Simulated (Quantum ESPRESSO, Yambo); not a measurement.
# Excitons of CuI (Marshite) on ever denser meshes, part 2 of 4

Aim: the absorption spectrum of CuI (Marshite) with electron-hole interaction, and what each part of the kernel does.

Quantum ESPRESSO 7.5 and Yambo 5.3.0; PBE and many-body steps on it, plane waves. Known limits of the many-body steps: not at the basis limit; d shell near the gap, gap tends to lie low; no spin-orbit coupling; bindings not settled in the k mesh.

So far. Step 4 (Screening and self-energy, 4×4×4 mesh, 104 bands …): The gap on the mesh goes from 1.10 eV to 1.65 eV, a correction of +0.55 eV. Step 5 (Empty states on the mesh, 4×4×4 mesh, 35 bands): On this mesh the gap is 1.096 eV.

The database entry behind the starting cell differs from later determinations by our own check (about 0.15 % long (mineral sample)), so it need not match the best structure at ambient conditions.

In doubt: a PseudoDojo file used here is known to give poor structures and forces, which bears on pressures, cells, forces and phonons.

### 7. Excitons

Optical absorption needs the electron-hole interaction, solved here in a basis of vertical transitions on the mesh.

This step: Bethe-Salpeter equation on PBE with a scissors shift, plane waves, norm-conserving pseudopotentials.

The input, bse3.in:

```
optics
bss
bse
em1s
dipoles
rim_cut
RandQpts= 1000000
RandGvec= 1 RL
Chimod= "HARTREE"
BSKmod= "SEX"
BSEmod= "resonant"
BSSmod= "d"
BSENGexx= 20 Ry
BSENGBlk= 4 Ry
% BSEQptR
 1 | 1 |
%
% BSEBands
 20 | 23 |
%
% BEnRange
 0 | 4 | eV
%
% BDmRange
 0.1 | 0.1 | eV
%
BEnSteps= 81
% BLongDir
 1 | 0 | 0 |
%
% BndsRnXs
 14 | 35 |
%
NGsBlkXs= 4 Ry
% LongDrXs
 1 | 1 | 1 |
%
% KfnQP_E
 0.55 | 1.0 | 1.0 |
%
WRbsWF
FFTGvecs= 38 Ry
```

Command:

```bash
$ OMP_NUM_THREADS=1 mpirun -n 8 yambo -F bse3.in -J bse3 -C bse3 > bse3.log
```

The program printed:

```text
 Yambo, version 5.3.0

 [02] CORE Variables Setup
 =========================

  [... cell, symmetries and grids as in the set-up ...]

  [02.05] Energies & Occupations
  ==============================

  [X] === General ===
  [X] Electronic Temperature                        :  0.000000  0.000000 [eV K]
  [X] Bosonic    Temperature                        :  0.000000  0.000000 [eV K]
  [X] Finite Temperature mode                       : no
  [X] El. density                                   :  0.78968E+24 [cm-3]
  [X] Fermi Level                                   :  9.159123 [eV]

  [X] === Gaps and Widths ===
  [X] Conduction Band Min                           :  1.096433 [eV]
  [X] Valence Band Max                              :  0.000000 [eV]
  [X] Filled Bands                                  :  22
  [X] Empty Bands                                   :   23   35
  [X] Direct Gap                                    :  1.096433 [eV]
  [X] Direct Gap localized at k                     :  1
  [X] Indirect Gap                                  :  1.096433 [eV]
  [X] Indirect Gap between kpts                     :  1  1
  [X] Last valence band width                       :  1.487453 [eV]
  [X] 1st conduction band width                     :  3.372476 [eV]

 [03] Transferred momenta grid and indexing
 ==========================================

 [BZ sampling] Q-grid is User defined and/or read from the database

 IBZ Q-points                                      :   8
 BZ  Q-points                                      :   64

 K/Q-points units:
 rlu = crystal or reduced units; cc = cartesian coordinates; iku = interal k-units

 Q [1]          [rlu]:  0.000000  0.000000  0.000000
 Q [2]          [rlu]:  0.42768E-17  0.42768E-17  0.25000
 Q [3]          [rlu]: -0.85536E-17 -0.85536E-17 -0.50000
 Q [4]          [rlu]: -0.36222E-17  0.25000      0.25000
 Q [5]          [rlu]:  0.32032E-16  0.25000      0.50000
 Q [6]          [rlu]: -0.85536E-17  0.25000     -0.25000
 Q [7]          [rlu]:  0.72444E-17 -0.50000     -0.50000
 Q [8]          [rlu]:  0.250000 -0.500000 -0.250000

  [03.01] X + BSE indexes
  =======================

   [03.01.01] Sigma indexes
   ========================

 [04] Coloumb potential Random Integration (RIM)
 ===============================================

  [04.01] RIM initialization
  ==========================

  * Diagonal components only detected *

  8 x (sBL volume)        :  0.082461 [a.u.]
  sBZ random points       :  1000000
  Points outside the sBZ  :   7996195
  RL volume               :  0.659691 [a.u.]
  Integrated volume       :  0.660005 [a.u.]

  [04.02] RIM integrals
  =====================

  Gamma point sphere radius             :  0.078953 [a.u.]
  Points outside the sphere             :   799659
  [Int_sBZ(q=0) 1/q^2]*(Vol_sBZ)^(-1/3) =:  7.764404
                                 should be <:  7.795600

  Summary of Coulomb integrals for non-metallic bands |Q|[au] RIM/Bare

  Q [1] 0.100000E-4 0.995998 * Q [2] 0.237462 1.065485
  Q [4] 0.274197 1.063764 * Q [6] 0.387774 1.026090
  Q [5] 0.454705 1.019492 * Q [3] 0.474924 1.016875
  Q [7] 0.548395 1.013693 * Q [8] 0.613124 1.010607

 [05] External/Internal QP corrections
 =====================================

 [QP_apply] Action to be applied: USER defined scissor

  [05.01]  QP corrections report
  ==============================

  [K+QP] === General ===
  [K+QP] Electronic Temperature                     :  0.000000  0.000000 [eV K]
  [K+QP] Bosonic    Temperature                     :  0.000000  0.000000 [eV K]
  [K+QP] Finite Temperature mode                    : no
  [K+QP] El. density                                :  0.78968E+24 [cm-3]
  [K+QP] Fermi Level                                :  0.000000 [eV]

  [K+QP] === Gaps and Widths ===
  [K+QP] Conduction Band Min                        :  1.646433 [eV]
  [K+QP] Valence Band Max                           :  0.000000 [eV]
  [K+QP] Filled Bands                               :  22
[...]

 [11] Game Over & Game summary
```

This step gave:

- transitions in the window: 192
- direct gap of the transition levels: 1.646 eV
- lowest state: 1.394 eV
- first strong exciton (over a fiftieth of the strongest listed): 1.394 eV
- binding of the lowest state below the direct gap: 0.2523 eV
- Coulomb term of one mesh cell: 0.2821 eV

The binding is 0.89 times the screened Coulomb term of one mesh cell (0.28 eV), so it is not shown settled.

The lowest state lies at 1.394 eV, 0.252 eV under the direct gap.

Lines within 3 meV are set at the lowest of them, and the highest group, which the list may cut short, is left out; lines within 3 meV are set at the lowest of them, and the highest group, which the list may cut short, is left out. Exciton lines, with heights relative to the strongest:

```csv
position (eV),lines merged,"strength, relative"
1.394,3,87
2.765,3,100
2.904,3,0.0
2.909,2,0.0
2.929,5,0.0
2.947,3,0.4
```

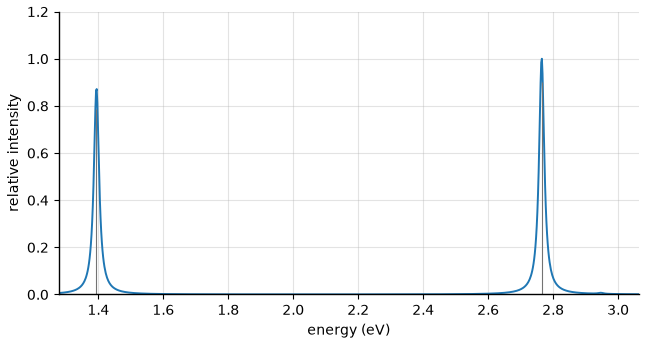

The exciton spectrum, broadened with Lorentzians of width 0.019 eV; bars mark the lines.

The ε₂ has structure finer than the step of the table below, so its rows give means over 0.25 eV, whole bins alone (the curve runs from 0 to 4 eV). Peaks (eV: height): BSE 1.400: 19.7, 2.750: 22.3; no electron-hole interaction 1.650: 15.6, 3.150: 17.6.

Field along x; broadening 0.1 eV; transition window only. Limits: finite bands, cutoff and mesh; d shell near the gap, gap tends to lie low; no spin-orbit coupling; exciton not shown settled in the k mesh. ε₂ against photon energy; means over each step:

```csv
photon energy (eV),BSE,no electron-hole interaction
0.25,0.201,0.120
0.50,0.309,0.165
0.75,0.556,0.250
1.00,1.41,0.444
1.25,8.20,1.12
1.50,10.6,6.42
1.75,1.91,8.47
2.00,0.992,1.51
2.25,1.22,0.733
2.50,3.73,0.744
2.75,16.0,1.41
3.00,5.26,6.93
3.25,2.21,12.3
3.50,1.13,4.83
3.75,1.93,1.37
```

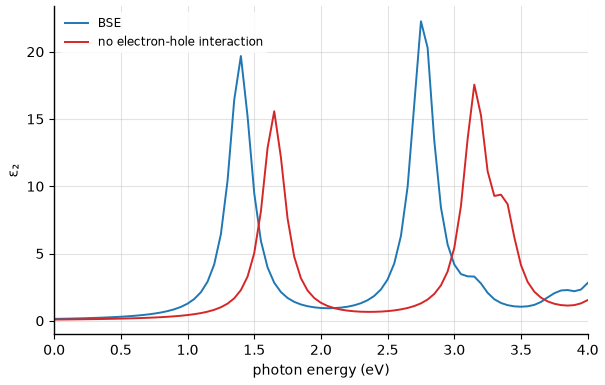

ε₂, plotted against photon energy.

### 8. Triplet (no exchange term)

bse4.in, as its differences from bse3.in of step 7:

```diff
@@ -12,3 +12,3 @@
 BSSmod= "d"
-BSENGexx= 20 Ry
+BSENGexx= 1 RL
 BSENGBlk= 4 Ry
```

Command:

```bash
$ OMP_NUM_THREADS=1 mpirun -n 8 yambo -F bse4.in -J bse4,bse3_W -C bse4 > bse4.log
```

The program printed:

```text
 Yambo, version 5.3.0

 [02] CORE Variables Setup
 =========================

  [... cell, symmetries and grids as in the set-up ...]

  [02.05] Energies & Occupations
  ==============================

  [X] === General ===
  [X] Electronic Temperature                        :  0.000000  0.000000 [eV K]
  [X] Bosonic    Temperature                        :  0.000000  0.000000 [eV K]
  [X] Finite Temperature mode                       : no
  [X] El. density                                   :  0.78968E+24 [cm-3]
  [X] Fermi Level                                   :  9.159123 [eV]

  [X] === Gaps and Widths ===
  [X] Conduction Band Min                           :  1.096433 [eV]
  [X] Valence Band Max                              :  0.000000 [eV]
  [X] Filled Bands                                  :  22
  [X] Empty Bands                                   :   23   35
  [X] Direct Gap                                    :  1.096433 [eV]
  [X] Direct Gap localized at k                     :  1
  [X] Indirect Gap                                  :  1.096433 [eV]
  [X] Indirect Gap between kpts                     :  1  1
  [X] Last valence band width                       :  1.487453 [eV]
  [X] 1st conduction band width                     :  3.372476 [eV]

 [03] Transferred momenta grid and indexing
 ==========================================

 IBZ Q-points                                      :   8
 BZ  Q-points                                      :   64

 K/Q-points units:
 rlu = crystal or reduced units; cc = cartesian coordinates; iku = interal k-units

 Q [1]          [rlu]:  0.000000  0.000000  0.000000
 Q [2]          [rlu]:  0.42768E-17  0.42768E-17  0.25000
 Q [3]          [rlu]: -0.85536E-17 -0.85536E-17 -0.50000
[...]

 [11] Game Over & Game summary
[key lines of the parts left out:]
```

The lowest triplet lies at 1.381 eV; without spin-orbit coupling triplets are dark, so no spectrum is read.

### 9. Empty states on the mesh, 6×6×6 mesh, 35 bands

This step: Quantum ESPRESSO 7.5; DFT, PBE, plane waves, norm-conserving pseudopotentials.

The input, pw.in:

```
&control
  calculation = 'nscf'
  prefix = 'x'
  outdir = 'o'
  pseudo_dir = 'pseudo'
/
&system
  ibrav = 0
  nat = 2
  ntyp = 2
  ecutwfc = 84.0
  nbnd = 35
  force_symmorphic = .true.
/
&electrons
  conv_thr = 1e-9
  electron_maxstep = 80
  diago_full_acc = .true.
  diago_thr_init = 5e-6
/
ATOMIC_SPECIES
  Cu 63.546 Cu.upf
  I 126.9 I.upf
CELL_PARAMETERS angstrom
  0.0000000000 3.0315000000 3.0315000000
  3.0315000000 -0.0000000000 3.0315000000
  3.0315000000 3.0315000000 0.0000000000
ATOMIC_POSITIONS crystal
  Cu 0.2500000000 0.2500000000 0.2500000000
  I 0.0000000000 0.0000000000 0.0000000000
K_POINTS automatic
  6 6 6 0 0 0
```

Command:

```bash
$ OMP_NUM_THREADS=1 mpirun -n 8 pw.x -nk 4 -in pw.in > pw.out
```

The program printed:

```text
[banner, memory and clock lines left out]
Program PWSCF v.7.5 starts

     Atomic positions and unit cell read from directory:
     o/x.save/

     Message from routine setup:
     using ibrav=0 with symmetry is DISCOURAGED, use correct ibrav instead

     bravais-lattice index     =            0
     lattice parameter (alat)  =       8.1016  a.u.
     unit-cell volume          =     376.0099 (a.u.)^3
     number of atoms/cell      =            2
     number of atomic types    =            2
     number of electrons       =        44.00
[...]
-167.0560-113.9828-113.9828-113.9828-102.3482 -59.7748 -59.7748 -59.7748
[...]
24.7802  27.3704  27.3705

          k = 0.2357 0.2357-0.2357 (  4879 PWs)   bands (ev):

  -167.0560-113.9828-113.9828-113.9828-102.3482 -59.7748 -59.7748 -59.7748
[...]
5.5190   7.3210   7.3210   7.6146   8.6206   8.6206  11.3723  14.6367
    14.6367  15.5573  17.7768  18.4528  18.4528  22.3739  23.8086  23.8086
    24.8090  25.0178  25.0178

          k =-0.3536-0.3536 0.3536 (  4910 PWs)   bands (ev):

     [... further k-points ...]

     highest occupied, lowest unoccupied level (ev):     9.1591   10.2556

     XML data file, pseudopotentials, collected wavefunctions
```

Wall time 2.5 s (8 MPI ranks); peak memory 0.4 GiB.

This step gave:

```
gap                                                           : 1.096 eV
k of the valence top                                          : 0, 0, 0
k of the conduction bottom                                    : 0, 0, 0
least direct gap                                              : 1.096 eV
k points computed                                             : 16
lowest point of the top converged band, above the valence top : 15.69 eV
```

On this mesh the gap is 1.096 eV.

### 10. Conversion and set-up

This step: Yambo 5.3.0; conversion and set-up on PBE, plane waves, norm-conserving pseudopotentials.

Command:

```bash
$ (cd o/x.save; p2y > p2y.log; mv SAVE ../..); yambo > setup.log
```

The program printed:

```text
 Yambo, version 5.3.0

 [02] CORE Variables Setup
 =========================

  [02.01] Unit cells
  ==================

  Cell kind             :  FCC
  Atoms in the cell     :  Cu  I
  number of Cu atoms    :  1
  number of I  atoms    :  1

  List of atomic masses
  Mass of Cu    :  63.54600
  Mass of I     :  126.9000

  List of atomic coordinates    : [cc]
  Cu1       :  2.864352  2.864352  2.864352  order 1
  I1       :  0.000000  0.000000  0.000000  order 2

  Alat factors          :  5.728705  5.728705  5.728705 [a.u.]
  Direct lattice volume :  376.0099 [a.u.]
[...]
Q [ 1]         [rlu]:  0.000000  0.000000  0.000000
 Q [ 2]         [rlu]:  0.54360E-17  0.54360E-17  0.16667
 Q [ 3]         [rlu]:  0.10872E-16  0.10872E-16  0.33333
[...]
Q [ 8]         [rlu]: -0.85536E-17  0.16667     -0.33333
 Q [ 9]         [rlu]: -0.10872E-16  0.16667     -0.16667
 Q [10]         [rlu]: -0.48296E-17  0.33333      0.33333
     [... 4 further rows ...]
 Q [15]         [rlu]:  0.166667  0.333333 -0.333333
 Q [16]         [rlu]:  0.166667 -0.500000 -0.333333

  [03.01] X indexes
  =================

   [03.01.01] Sigma indexes
   ========================

 [06] Game Over & Game summary
```

(Part 2 of 4 ends here.)

[Paths, hosts, dates, memory and timing lines, banners, echoed tables and standing remarks are left out of the program output.]

[Logs are printed without paths, hosts, clocks, repeated set-up lines and the standing remarks that a program may print on its own settings, such as how far it seeks lower states.]

[Runs of the session that timed out or met a known fault of the program may be left out.]

[Hosts, paths, dates, database ids (printed as entryN), source tags and the programs' standing remarks are cut or masked in the printed files.]
